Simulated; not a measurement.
## A series of single points on TiAl2

System: TiAl2 (6 atoms in the cell).
Method: DFT LDA, scalar-relativistic, plane waves, PAW, PAW set soft_1, no spin polarisation.

The 5 runs differ only in the geometry, by an even scaling of the cell at fixed fractional positions. The structure derives from an entry of the Crystallography Open Database.

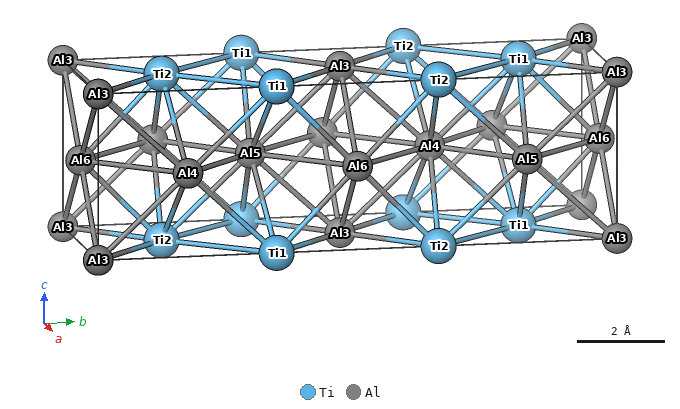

Figure 1. The structure of run 3 (ball-and-stick view of the cell 2 times as large as that of the calculation, set on its symmetry axes, seen slightly off an axis; atoms are numbered from 1 in the order of the input).

### Input of run 3
```yaml
crystal:
  lattice:
    - [1.9747148154, -6.106030354, 0.0]
    - [1.9747148154, 6.106030354, 0.0]
    - [0.0, 0.0, 3.9124478829]
  atoms:
    - { symbol: Ti, position: [0.6560576955, 0.3439423045, 0.0] }
    - { symbol: Ti, position: [0.3439423045, 0.6560576955, 0.0] }
    - { symbol: Al, position: [0.0, 0.0, 0.0] }
    - { symbol: Al, position: [0.8269820961, 0.1730179039, 0.5] }
    - { symbol: Al, position: [0.1730179039, 0.8269820961, 0.5] }
    - { symbol: Al, position: [0.5, 0.5, 0.5] }
basis:
  ecutwfc: 520.0
kpoints:
  mp_grid: { grid: [12, 12, 12] }
hamiltonian:
  xc: lda
  pseudopotentials: { kind: paw, paw: { folder: soft_1 } }
scf:
  occupations: { method: gaussian, width: 0.15 }
output:
  forces: true
  stress: true
  eigenvalues: true
```

Command:
```bash
dft run input.yaml --threads 4 --pin off --max-ram 8192MiB --backend cpu --events-out ev --progress --plain --runs-dir out
```

Run 4 differs from it as follows:
```diff
-    - [1.9747148154, -6.106030354, 0.0]
-    - [1.9747148154, 6.106030354, 0.0]
-    - [0.0, 0.0, 3.9124478829]
+    - [1.9996808894, -6.1832281368, 0.0]
+    - [1.9996808894, 6.1832281368, 0.0]
+    - [0.0, 0.0, 3.9619124751]
```

### Results, with one run withheld

| run | volume per atom (Å³) | free energy per atom, from the lowest run given (meV) | pressure (GPa) |
| --- | --- | --- | --- |
| 1 | 13.910 | 32.95 | 11.89 |
| 2 | 14.515 | 0.85 | 5.33 |
| 3 | 15.725 | 0.00 | −4.45 |
| 4 | 16.329 | ? | ? |
| 5 | 16.934 | 59.83 | −10.97 |

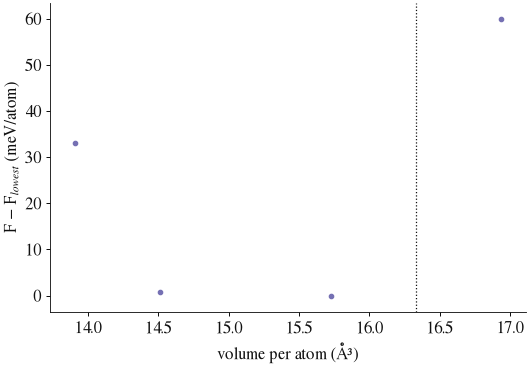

Figure 2. Free energy per atom of the runs given; the dotted line marks run 4.

What should run 4 give?

A quadratic polynomial in V^(−2/3) (the Birch–Murnaghan form), fitted to the 4 runs given, misses them by at most 0.01 meV per atom. With x = V^(−2/3) − 0.16298 Å⁻², it reads F = −8.5809 − 581.95 x + 4.811e+05 x² (meV per atom). At run 4 it gives 23.73 meV per atom, and the run itself gives 23.76. The slope of the fit gives a pressure −dF/dV of −8.04 GPa there, and the run prints −8.04 GPa. The fit has its minimum at 15.114 Å³ per atom, where V d²F/dV² gives 121 GPa. Cell shape and fractional positions are held, so this is the stiffness under even scaling; the relaxed bulk modulus wasn't computed.

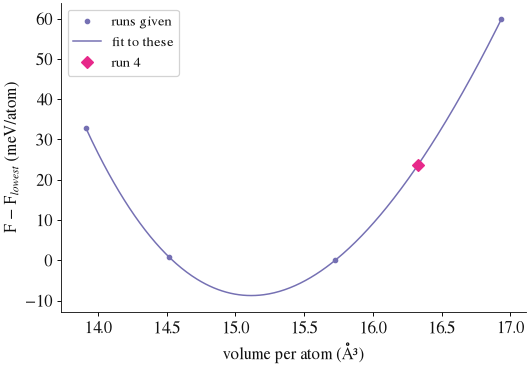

Figure 3. The fit and the withheld run.

### Output, shortened to warnings, some set-up lines, iterations and results (run 4)
```
Warning: [file] the record states the generating functional pbe (its physics header spells it `PBE`), which answers neither for hamiltonian.xc's functional nor for the lda family's — results may be inconsistent (PPs are generated against a specific XC)
Warning: [file] the record states the generating functional pbe (its physics header spells it `PBE`), which answers neither for hamiltonian.xc's functional nor for the lda family's — results may be inconsistent (PPs are generated against a specific XC)
Basis set: ecut = 520 eV, 2635 PW (Γ)
Symmetry: 8 space group operations
k-points: 301 of 1728
Initial density: superposition of atomic densities (chi_scale 0.1, normalization cell, long waves kept (reshape's long-wave potential 0.00 eV rms))
[...]
SCF iter   1: F=—  HF=-6955.273942 eV  |F-HF|=—  |Δ(HF+E_count)|=         —  Δρ=3.25e-2  dr2=1.41e0  ethr=3.10e-3  ⟨swp⟩=5.9  Hψ=32322  notcnv=0
SCF iter   2: F=—  HF=-6954.884602 eV  |F-HF|=—  |Δ(HF+E_count)|=   3.89e-1  Δρ=1.88e-2  dr2=6.25e-1  ethr=3.10e-3  ⟨swp⟩=2.0  Hψ=11056  notcnv=0  defer=228
SCF iter   3: F=—  HF=-6954.638158 eV  |F-HF|=—  |Δ(HF+E_count)|=   2.46e-1  Δρ=3.64e-3  dr2=1.65e-2  ethr=1.73e-3  ⟨swp⟩=2.0  Hψ=11230  notcnv=0  defer=229
SCF iter   4: F=—  HF=-6954.631360 eV  |F-HF|=—  |Δ(HF+E_count)|=   6.80e-3  Δρ=9.43e-4  dr2=5.70e-4  ethr=4.59e-5  ⟨swp⟩=2.1  Hψ=11399  notcnv=0  defer=213
SCF iter   5: F=—  HF=-6954.631220 eV  |F-HF|=—  |Δ(HF+E_count)|=   1.40e-4  Δρ=1.97e-4  dr2=4.70e-5  ethr=1.58e-6  ⟨swp⟩=2.2  Hψ=10059  notcnv=0  defer=213
SCF iter   6: F=—  HF=-6954.631214 eV  |F-HF|=—  |Δ(HF+E_count)|=   6.66e-6  Δρ=3.47e-5  dr2=9.74e-7  ethr=1.30e-7  ⟨swp⟩=2.2  Hψ=9651  notcnv=0  defer=214
SCF iter   7: F=-6954.631213 eV  HF=-6954.631213 eV  |F-HF|=5.73e-8  |Δ(HF+E_count)|=   1.47e-7  Δρ=8.36e-6  dr2=7.59e-8  ethr=2.78e-10  ⟨swp⟩=8.2  Hψ=33182  notcnv=0
SCF 1 converged in 7 iterations: F = -6954.631213 eV  dr2 = 7.59e-8
SCF converged after 7 iterations
Free energy (F): -6954.631213 eV
Harris-Foulkes:  -6954.631213 eV  (|F-HF|=5.73e-8)
Internal energy: -6954.598844 eV  (E = F + TS)
E sigma→0 (E₀):  -6954.615029 eV
Entropy (-TS):   -0.032369 eV (-5.395 meV/atom)
Fermi energy:    9.689747 eV
--- Per-component energies (eV) ---
  E_band       = -335.987121
  E_kinetic    = 651.910053
  E_local      = -2491.867468  (includes V_loc(G=0)·N_el)
  E_nonlocal   = 174.157616
  E_hartree    = 1051.325736
  E_xc         = -379.943218
  E_vxc        = -408.137899  (∫ρ·V_xc dr)
  E_paw        = -3769.013027  (= ΣΔE_a)
  E_vpaw       = -364.686345  (= ΣTr[D̂ρ^β])
  E_aug_tail   = -0.000051  (compensation charges beyond the density's cutoff)
  E_ewald      = -2192.043253
  E_core_change = 0.874768  (= ΣΔE_core)
  E_smearing   = -0.032369  (= −TS)
  E_closure    = -0.000000  (closes the sum)
  Σ components = -6954.631213   (vs F -6954.631213, Δ=0.00e0)
--- Forces (eV/Å), atoms counted from 1 ---
  atom   1  Ti     0.00000000     0.12623065     0.00000000
  atom   2  Ti     0.00000000    -0.12623065     0.00000000
  atom   3  Al     0.00000000     0.00000000     0.00000000
  atom   4  Al     0.00000000     0.10504769     0.00000000
  atom   5  Al     0.00000000    -0.10504769     0.00000000
  atom   6  Al    -0.00000000     0.00000000     0.00000000
  max |Σ_I F_I| component: 2.78e-17 eV/Å
--- Stress (GPa, compression-positive) ---
       -9.030119       0.000000       0.000000
        0.000000      -9.234501       0.000000
        0.000000       0.000000      -5.845036
  P = ⅓ Tr σ = -8.0366 GPa (-80.366 kbar)
```

Warnings of the run: the PAW datasets were made with another functional.

Timing: 5 timed runs behind this (LDA single point; inputs of 6 atoms) took 14 to 17 s of wall time each (median 15 s), on 4 threads of Arm Neoverse V1. The hosts were shared with other jobs. The program was a development build.
